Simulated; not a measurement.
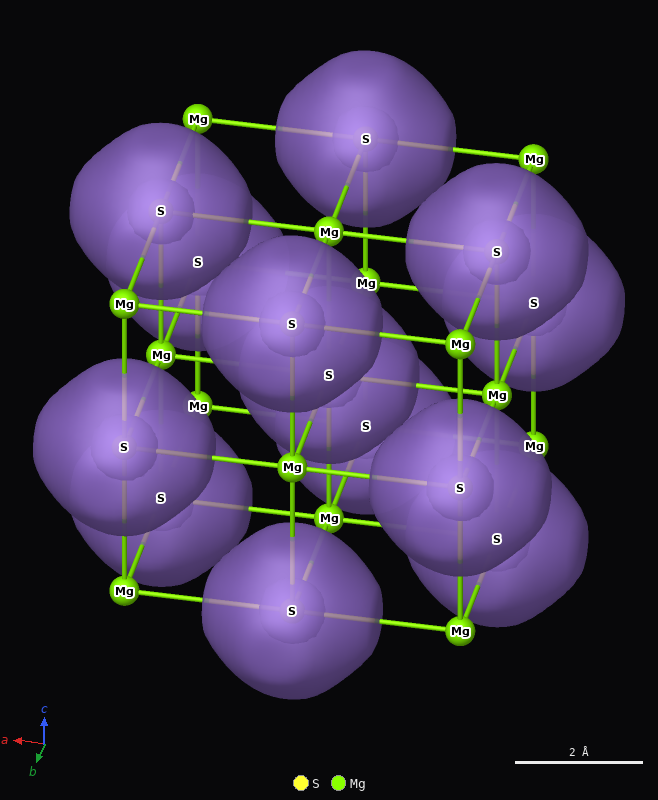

The picture shows: MgS. Isosurface of the ELF at 0.65 (purple), seen at an oblique angle. Only the valence region is drawn (cores and ρ < 0.01 e/Å³ removed). Sticks mark near contacts.

Space group Fm-3m; computed pressure about −9 GPa in this cell.

Theory: the program Kohn-Sham DFT of a periodic cell, r2SCAN with rVV10, built-in PAW accurate.

In a PAW calculation such maps are meaningful between the atoms, not at the nuclei.

### Where are the electrons localised?

At this value the surface marks out four regions wrapped around S (the valence shell of each), counted in one cell of 8 atoms. Regions shared between cells count once. Along the contacts the grid gives the following. Mg–S (2.73 Å): the ELF peaks at about 0.90 in the valence shell of S, 0.9 Å from its nucleus, and falls to about 0 next to Mg (a largely ionic contact).

Timing: the run behind this (2 atoms in its input) took 7.1 s of wall time on 2 threads of Intel Xeon Platinum 8259CL (Skylake/Cascade Lake), with a peak memory of 0.8 GiB. The host was shared with other jobs. The program was a development build.
